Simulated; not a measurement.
# The substitutional impurity Nb_Al in AlN (F-43m) at charge −1, part 2 of 2

One charge state (−1) of a substitutional impurity in AlN (F-43m), run in a cell of 54 host atoms with 1 Al taken out and 1 Nb put in.

Plane-wave PAW DFT, r2SCAN; relaxation and single points of a defect supercell at fixed charge in a uniform background.

So far: Starting point; Relaxing the atoms, r2SCAN.

## Step 2: Relaxing the atoms, r2SCAN (continued)

Level of this step: plane-wave PAW DFT, r2SCAN; relaxation of all atoms of a defect supercell at fixed charge in a uniform background; PAW set soft_1.

Relaxation path:

```
step  energy less that of the first step (eV)  largest force component (eV/Å)
   1                                   0.0000                          3.1302
   2                                  -2.0915                          1.6075
   3                                  -2.7875                          0.4500
   4                                  -2.8671                          0.2161
   5                                  -2.8792                          0.0699
   6                                  -2.8807                          0.0196
   7                                  -2.8807                          0.0196
```

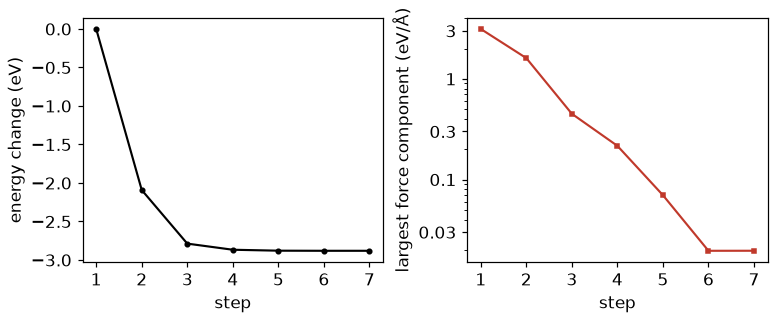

Energy and largest force along the relaxation.

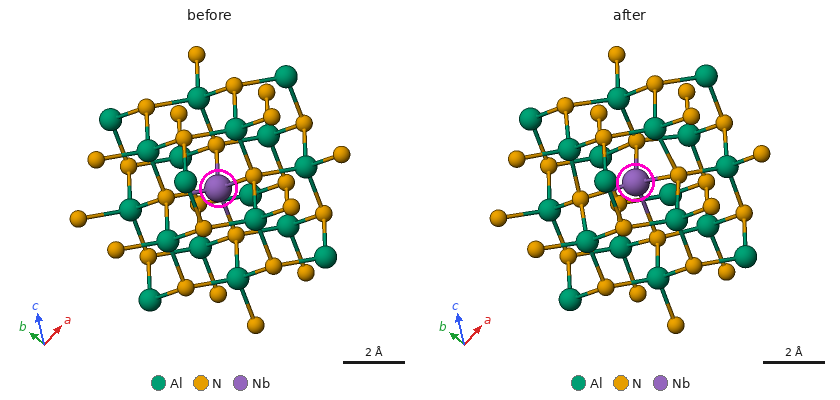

Before and after: the atoms that start within 5 Å of the centre. Nb35, which moves most, is ringed if it is among them.

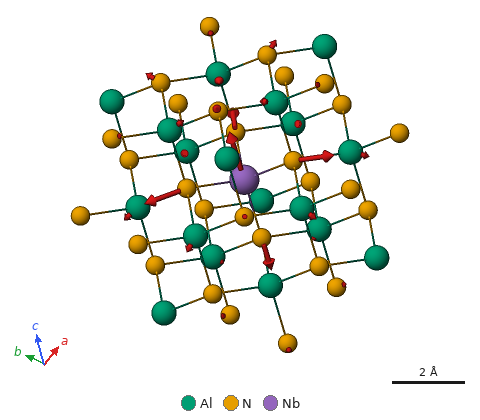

Displacements in the relaxation from the typed sites near the centre, exaggerated, the mean shift taken out; the longest in the cell stands for 0.23 Å.

The atoms that moved most (Å, from the sites as typed, ahead of the random displacement, the mean shift of all atoms taken out):

```
atom      dx      dy      dz  length
Nb35   0.127   0.125  -0.146   0.230
 N18   0.105  -0.153  -0.093   0.208
 N30  -0.154   0.103  -0.093   0.207
 N36   0.090   0.090   0.146   0.194
 N34  -0.088  -0.086   0.083   0.148
 N14   0.050   0.001  -0.001   0.050
Al31  -0.021  -0.021  -0.041   0.050
 N26   0.001   0.050   0.000   0.050
```

The largest force component ends at 0.0196 eV/Å, within the tolerance of 0.02 eV/Å. The energy fell by 2.88 eV, counted from the randomly displaced start.

Neighbours of Nb35 at the end:

```
atom  distance (Å)
 N18         2.027
 N30         2.028
 N36         2.036
 N34         2.270
Al25         2.877
Al13         2.877
Al31         2.884
Al17         3.124
Al29         3.125
 Al5         3.138
Al47         3.141
Al23         3.144
Al53         3.145
```

## Step 3: Single point

The relaxed structure is kept and the sampling changed to a 2×2×2 shifted mesh. This run also reports how far each state near the gap is spread, and the spin density at the nuclei.

The sampling is now a 2×2×2 shifted mesh.

Contents of qm1_M1.point/input.yaml:

```yaml
crystal:
  checkpoint: "../qm1_M1.relax.run"
  host: checkpoint
total_charge: -1
basis:
  ecutwfc: 500
  xc_grid: 2
hamiltonian:
  xc: r2scan
  pseudopotentials: { kind: paw, paw: { folder: soft_1 } }
kpoints:
  mp_grid: { grid: [2, 2, 2], shift: [0.5, 0.5, 0.5] }
magnetization:
  spin_polarized: true
  initial_magnetization: 1
  spin_locking: { lock_magnetization: hard }
scf:
  occupations: { method: fermi_dirac, width: 0.01 }
  max_iter: 80
output:
  forces: true
  eigenvalues: true
  charged_corrections:
    epsilon: 4.64
    static_epsilon: 8.51
    defect_position: [0.333333, 0.666667, 0.666667]
  eigenstates: { localisation: true }
  populations: true
  efg: {}
  band_densities: [{ bands: [v1, v1] }, { bands: [c1, c1] }]
  write_density: true
  write_potential: true
  volumetric_format: npy
  elf: true
checkpoint:
  read: "../qm1_M1.relax.run"
  write: "../qm1_M1.point.run"
  compress: false
  write_wavefunctions: false
  write_every: 100000
```

Run with:

```sh
> dft run input.yaml --threads 4 --pin off --max-ram 7536MiB --backend cpu --events-out ev --progress --plain --runs-dir out
```

Numbers of over 12 decimals in the logs are rounded to 6 here.

The program printed:

```text
[...]
crystal.checkpoint: the structure is that of <dir>, a `relax` run, at its step 7: its result, under r2scan at a charge of -1 e; 54 atoms read, 1 with a starting moment; crystal.structure_sha256 for this input is
Nb: output.efg is read without spin–orbit coupling, which moves field gradients at and beside such atoms by some per cent and up to a factor of two; PAW files take it under magnetization.noncollinear and magnetization.spin_orbit
[...]
Crystal: 54 atoms, lattice volume = 563.102 Å³
Basis set: ecut = 500 eV, 14331 PW (Γ), exchange–correlation on 144×144×144 points (8 copies of the dense FFT grid, shifted against one another)
Bands: 168, of which v1, the nominal top of the filled ones, is band 114 counted from 1 (113 counted from 0)
Symmetry: 1 space group operations
[...]
k-points: 4 of 8 (time reversal used)
[...]
Stability of the state it starts from, as read at its close in the collinear treatment: not read, because the mixer in use, unlike msr1, does not test its closes by its own steps (another_mixer); its run was given moments
Starting moments: Σ|m| = 1 μB on 1 of 54 sites; this step starts from the density that it was given
[...]
SCF iter  12: F=-29075.498638 eV  HF=-29075.498638 eV  |F-HF|=2.27e-9  |Δ(HF+E_count)|=   2.40e-8  Δρ=1.09e-6 (↑1.09e-6 ↓9.06e-7)  dr2=1.48e-8  dr2_τ=1.47e-10  dr2_m=6.00e-10  M=1.000 μB ∫|m|=2.357 μB  ethr=2.72e-11  ⟨swp⟩=7.0  Hψ=5826  notcnv=0
SCF 1 converged in 12 iterations: F = -29075.498638 eV  dr2 = 1.48e-8
[...]
this state was not tested for a lower state beside it, because the mixer in use, unlike msr1, does not test its closes by its own steps (another_mixer; see scf.mixing.algorithm and scf.lower_state_search)
SCF converged after 12 iterations
Magnetization: 1.0000 μB (114.0000 up, 113.0000 down)
Absolute magnetization: 2.3927 μB (∫|ρ↑−ρ↓|, with the PAW one-centre terms)
[...]
Per-site moments (μB) at R_I (Å): [(-0.000624044, 0.769811), (-0.00140255, 0.777588), (0.000512805, 0.779018), [... 51 left out ...]
Free energy (F): -29075.498638 eV
[...]
Internal energy: -29075.498638 eV  (E = F + TS)
E sigma→0 (E₀):  -29075.498638 eV
Fermi energy:    11.006830 (↑ 11.006830, ↓ 10.893952) eV
[...]
--- Forces (eV/Å), atoms counted from 1 ---
  atom   1  Al     0.07291568    -0.01412025     0.09711185
  atom   2  N     -0.04649701    -0.01186784    -0.04115368
  [... 10 atoms left out ...]
  atom  13  Al     0.17952114    -0.04878346    -0.13322979
  [... 4 atoms left out ...]
  atom  18  N     -0.12788195     0.07509328    -0.08169868
  [... 6 atoms left out ...]
  atom  25  Al    -0.05084374     0.18081608    -0.14310948
  [... 4 atoms left out ...]
  atom  30  N      0.08112891    -0.12377513    -0.07390026
  atom  31  Al     0.13626896     0.13111681     0.06674113
  [... 1 atom left out ...]
  atom  33  Al     0.04797790     0.04858912    -0.03737939
  atom  34  N      0.04353235     0.03845368     0.00259687
  atom  35  Nb    -0.04433683    -0.03385436     0.20758316
  atom  36  N     -0.03274763    -0.03181543    -0.12694648
  [... 14 atoms left out ...]
  atom  51  Al     0.06346905     0.08283235     0.01958182
  [... 3 atoms left out ...]
  max |Σ_I F_I| component: 9.90e-3 eV/Å
--- PAW observables at the nuclei: V_zz in 10²¹ V/m², potentials from the cell's mean, atoms counted from 1 ---
  [... 24 lines on atoms farther from the defect left out ...]
  atom  13  Al V_zz =    -0.497343   η = 0.2194   by run symmetry: allowed
            electrostatic potential = -1231.279430 V   contact ρ = 10107.905948 e/Å³   contact ρ_s (e/Å³): all electrons +0.074258, valence +0.075694
  [... 8 lines on atoms farther from the defect left out ...]
  atom  18  N  V_zz =    -1.521523   η = 0.7711   by run symmetry: allowed
[...]
atom  25  Al V_zz =    -0.492647   η = 0.2151   by run symmetry: allowed
[...]
atom  30  N  V_zz =    -1.504077   η = 0.7833   by run symmetry: allowed
[...]
atom  31  Al V_zz =    -0.482823   η = 0.4390   by run symmetry: allowed
[...]
atom  33  Al V_zz =    -0.966532   η = 0.6200   by run symmetry: allowed
[...]
atom  34  N  V_zz =    +0.198657   η = 0.0262   by run symmetry: allowed
[...]
atom  35  Nb V_zz =    -6.996937   η = 0.3011   by run symmetry: allowed
[...]
atom  36  N  V_zz =    -1.356372   η = 0.8819   by run symmetry: allowed
[...]
atom  51  Al V_zz =    -1.044623   η = 0.6915   by run symmetry: allowed
[...]
--- Charged-cell corrections in eV (Makov–Payne, q = -1.000 e, ε = 4.640 of the electrons, 8.510 with the ions) ---
[...]
E_corr1          = +0.542727  (monopole, q²α_M/2εL)
  F Makov-Payne    = n/a  (the rows are of the electrons' constant alone; dft place-levels tells what screens the charge)
[...]
--- Band table (eV; the first three rows and the last of 8) ---
[...]
[... further k-points left out ...]
--- Löwdin populations: 54 sites ---
  site symbol       q [e]    m [muB]
     0     Al      1.9009    -0.0037
     1      N      6.0558    -0.0017
  [... 10 atoms left out ...]
    12     Al      1.9692    -0.0630
  [... 4 atoms left out ...]
    17      N      5.9463    -0.0012
  [... 6 atoms left out ...]
    24     Al      1.9692    -0.0631
  [... 4 atoms left out ...]
    29      N      5.9468    -0.0009
    30     Al      1.9693    -0.0637
  [... 1 atom left out ...]
    32     Al      1.9204     0.0172
    33      N      6.0151    -0.0471
    34     Nb     12.1674     1.1623
    35      N      5.9484     0.0006
  [... 14 atoms left out ...]
    50     Al      1.9208     0.0171
  [... 3 atoms left out ...]
  spilling = 0.008275 (of n_electrons = 227.000000)
--- Band densities, each state counted as filled ---
  window                                       electrons  max residual (eV)  cut levels
  bands: [v1, v1]                    1.000000 + 1.000000             2.0e-4           0
  bands: [c1, c1]                    1.000000 + 1.000000             2.1e-4           0
```

Elapsed: 2.4 min, on 4 threads of Arm Neoverse V1, shared host; peak memory 3 GiB; 9 min of CPU time.

In the SCF lines HF is the Harris–Foulkes energy and dr2 the Hartree energy of the density residual, in eV; the loop may stop once dr2 is under the threshold and the program's other checks hold. Hψ counts applications of the Hamiltonian.

Under r2SCAN at a 2×2×2 shifted mesh the largest force component on this structure is 0.21 eV/Å, so it isn't at rest in these settings.

From eigenstates.tsv, first k-point; energies on the run's zero. The participation number counts the atoms that a state is spread over, of 54; bands count from 0.

```
spin  band  energy (eV)  occupation  participation  largest share on  share
down   107        6.706        1.00           27.3               N36   0.07
down   108        6.802        1.00           20.0               N32   0.12
down   109        6.850        1.00           26.9               N18   0.08
down   110        6.952        1.00           27.2               N32   0.08
down   111        6.985        1.00           24.1               N20   0.09
down   112       10.380        1.00            9.7              Nb35   0.25
down   113       11.784        0.00           10.8              Nb35   0.28
down   114       11.851        0.00           13.0              Nb35   0.25
down   115       12.129        0.00           11.0              Nb35   0.28
down   116       12.331        0.00           27.4              Nb35   0.15
down   117       12.371        0.00            6.8              Nb35   0.36
  up   108        6.814        1.00           24.3               N34   0.12
  up   109        6.840        1.00           25.5               N18   0.08
  up   110        6.971        1.00           24.8               N20   0.09
  up   111        6.980        1.00           19.1               N34   0.14
  up   112       10.514        1.00            3.2              Nb35   0.55
  up   113       10.521        1.00            3.1              Nb35   0.56
  up   114       11.587        0.00           10.0              Nb35   0.29
  up   115       11.757        0.00            9.7              Nb35   0.29
  up   116       11.865        0.00            7.0              Nb35   0.35
  up   117       12.227        0.00           47.9              Al11   0.04
  up   118       12.443        0.00           41.5              Nb35   0.08
```

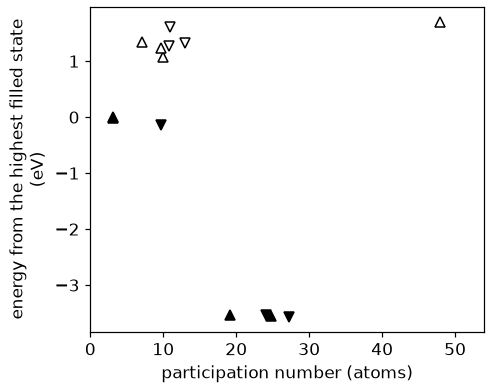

States next to the filling edge at the first k-point: energy against spread. Filled marks are occupied, open marks empty; triangles up and down are the spins.

Under r2SCAN at the first k-point of a 2×2×2 shifted mesh, the highest filled state is spin up, spread over 3 of 54 atoms, and the lowest empty one, 1.07 eV above it, is spin up, spread over 10 of 54 atoms.

Löwdin populations of the atoms near the centre, and their excess over far atoms of the same element, which can also hold differences between inequivalent host sites (the log counts sites from 0):

```
atom  distance from the centre (Å)  electrons  excess
Nb35                          0.23     12.167       -
 N34                          2.04      6.015  -0.044
 N36                          2.08      5.948  -0.110
 N30                          2.09      5.947  -0.112
 N18                          2.10      5.946  -0.112
Al25                          3.06      1.969   0.068
Al31                          3.06      1.969   0.068
Al13                          3.07      1.969   0.068
```

The largest moments in the atoms' spheres: Nb35 0.53, N8 -0.03, N14 -0.02, N26 -0.02, N34 -0.02, Al25 0.00 μB.

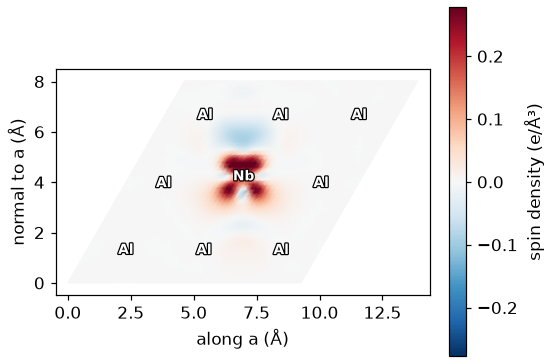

Spin density in the ac plane at fractional y = 0.667, through the centre, with atoms of Al and Nb within 0.45 Å of it.

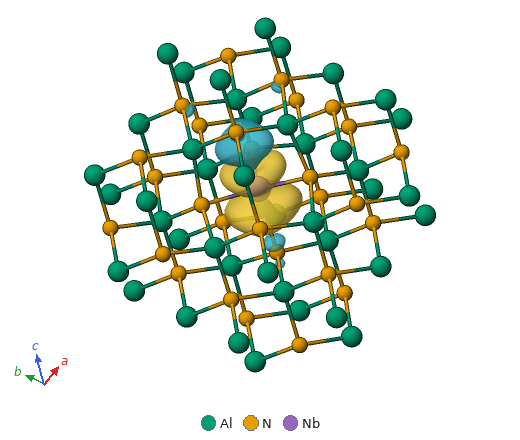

Surfaces of spin density = ±0.062 e/Å³, which hold about 50 % of the integral of its size. The two colours are the two signs. Atoms within 5.5 Å of the centre are drawn.

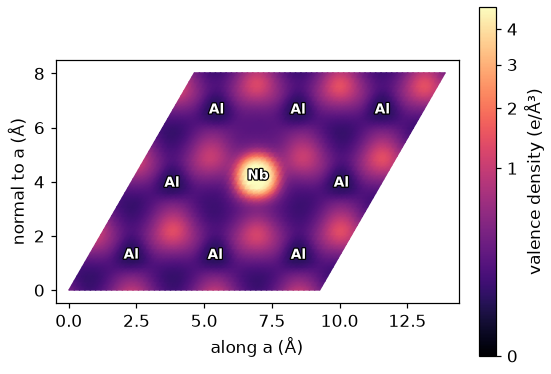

Valence density in the ac plane at fractional y = 0.667, through the centre, with atoms of Al and Nb within 0.45 Å of it. It is the smooth field of the valence electrons, not physical close to the nuclei. The colour scale is stretched toward low values.

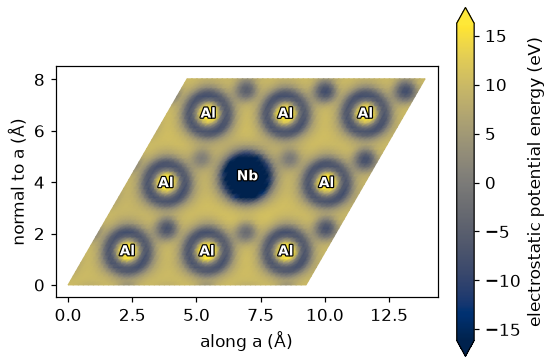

Electrostatic potential energy in the ac plane at fractional y = 0.667, through the centre, with atoms of Al and Nb within 0.45 Å of it. With pseudopotentials it is smooth inside the atoms' cores, unlike the true potential.

From the caveats of place-levels on the r2SCAN run of this state at a 2×2×2 shifted mesh, each cut to its opening words:

- charge −1 (1 μB): its alignment with the host at atomic sites is doubtful: the mean over the far sites moves by +0.1739 eV from their farther parts to their nearer, more than [...]
- charge −1 (1 μB): flagged: stability check not made

## Step 4: Results

```
charge                                                                 : −1
total moment                                                           : 1.00 μB, locked in the input
energy over the lowest state of this charge, uncorrected               : 0.14 eV
energy gained in the first finished relaxation of this state as set up : 2.88 eV, from the randomly displaced start
largest displacement from the ideal sites                              : 0.23 Å
neighbours of Nb35                                                     : N 2.03, N 2.03, N 2.04, N 2.27, Al 2.88, Al 2.88, Al 2.88 Å
move of Nb35 off its site                                              : 0.23 Å
highest filled state at the first k-point                              : spin up, spread over 3 of 54 atoms
lowest empty state at the first k-point                                : 1.07 eV above it, spin up, spread over 10 of 54 atoms
```

In words: At charge −1 the cell relaxes by 2.88 eV from its start (a figure that depends in part on that start) in its first finished relaxation; after the last one (r2SCAN) atoms stand up to 0.23 Å from the ideal sites; at the first k-point the highest filled state is spread over 3 of 54 atoms and the lowest empty one lies 1.07 eV above it. place-levels (r2SCAN) holds charge −1 at 3 μB (lowest) and 1 μB (0.13 eV over the lowest), and puts (0/−1) at 3.96 eV above the valence top, with a gap of 3.92 eV. Another run of this charge, with another spin or start, lies 0.14 eV lower under r2SCAN at a 2×2×2 shifted mesh, a margin that sampling or further relaxation can turn. The energy fell by 2.881 eV from the randomly displaced start; against the sites as typed, Nb35 ends farthest off, by 0.23 Å, once the mean shift is taken out. Keep in mind: r2SCAN makes the gap too small and tends to spread out bound carriers; force components of up to 0.21 eV/Å remain in a run at the final settings.

[Logs are printed without paths, hosts, clocks, repeated set-up lines and the standing remarks that a program may print on its own settings, such as how far it seeks lower states.]

[Hosts, paths, dates, database ids (printed as entryN), source tags and the programs' standing remarks are cut or masked in the printed files.]

[A defect's name tells the site on which it was built; relaxed atoms can leave that site.]

[For some hosts the program warned that the k-mesh of the response run may be too coarse for force constants and the static dielectric constant; such warnings are not shown here.]
